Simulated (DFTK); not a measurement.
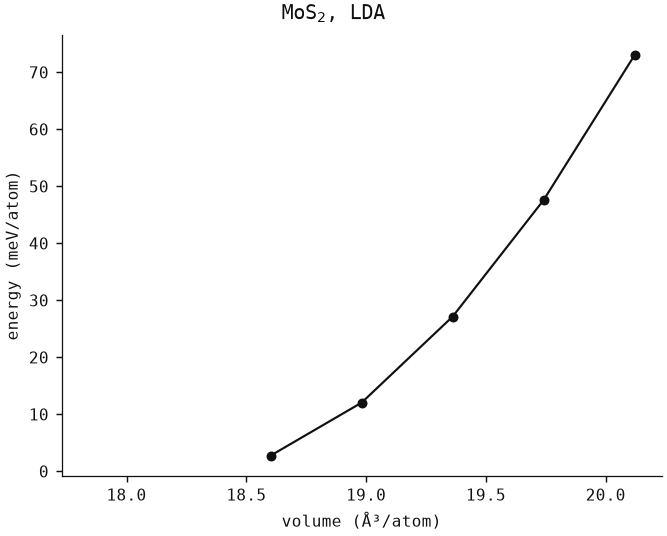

Plotted: energy against volume for MoS₂, space group P-3m1 (No. 164).

Starting cell:
```cif
data_structure
_symmetry_space_group_name_H-M 'P 1'
_symmetry_Int_Tables_number 1
_cell_length_a 3.2275
_cell_length_b 3.2275
_cell_length_c 6.3125
_cell_angle_alpha 90.000
_cell_angle_beta 90.000
_cell_angle_gamma 120.000
_cell_volume 56.94
loop_
_atom_site_label
_atom_site_type_symbol
_atom_site_fract_x
_atom_site_fract_y
_atom_site_fract_z
_atom_site_occupancy
Mo1 Mo 0.00000 0.00000 0.50000 1
S1 S 0.66667 0.33333 0.74468 1
S2 S 0.33333 0.66667 0.25532 1
```

Method: plane-wave DFT, no spin polarisation; energies at scaled volumes of the given cell, shape and fractions fixed, counted from the fit's minimum, third-order Birch-Murnaghan fit (DFTK 0.8.2). Level: LDA.

k mesh 5×5×2; occupations Fermi–Dirac; smearing width 0.05 eV; potentials cp2k.nc.sr.lda.v0_1.semicore.gth; wave cutoff 1034 eV.

The points at volume 17.84 Å³/atom and 18.22 Å³/atom are left out of the plot. What values does the calculation give there?

```csv
volume (Å³/atom),energy (meV/atom)
17.84,4.60
18.22,-0.01
```

Caveats: coarse k mesh; the fit and the printed pressures don't fully agree, or the minimum lies near the end of the range; shape and atomic fractions are frozen while scaling, which makes layered, chain and framework solids too stiff.

The LDA equation of state behind this (3 atoms in its input) took 5 min of wall time on one thread of Intel Xeon Platinum 8488C (Sapphire Rapids). Launch command: `julia --threads=1 run.jl`. The host was shared with other jobs.
